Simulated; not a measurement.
# Quasi-harmonic free energies of MgS

Niningerite (MgS), cubic, space group Fm3̄m (No. 225). Phonons at six volumes (PBEsol) give the vibrational free energy that is added to the static energy. Triangles mark the minima; the curves are shifted so that they don't overlap.

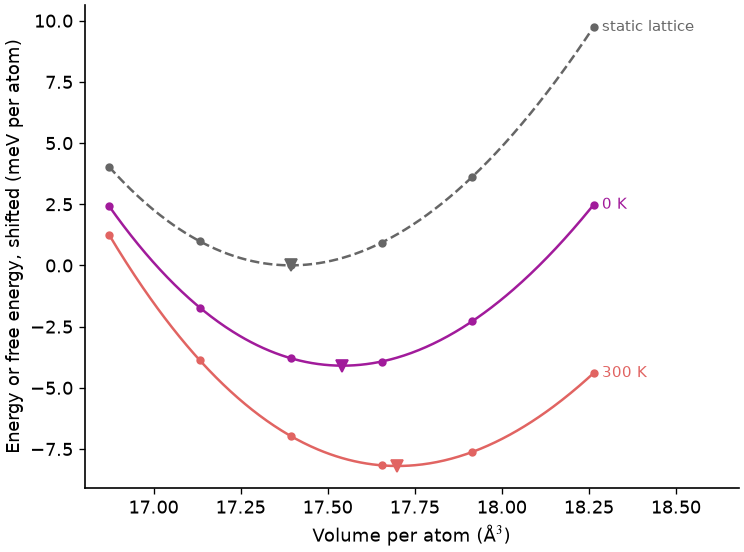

Zero-point vibrations alone move the best volume from 17.40 to 17.54 Å³ per atom, by 0.84 %. At 300 K the minimum lies at 17.70 Å³, 0.9 % above that at 0 K. Where phonons soften on expansion, a larger volume gains entropy, and with temperature that outweighs the elastic cost.

Values given without a source come from calculations.

The run (DFPT phonons, PBEsol, MgS, 2 atoms, k-mesh 8×8×8, cutoff 420 eV, q-mesh 4×4×4) took 55 s on 4 threads of Arm Neoverse V1, shared host.
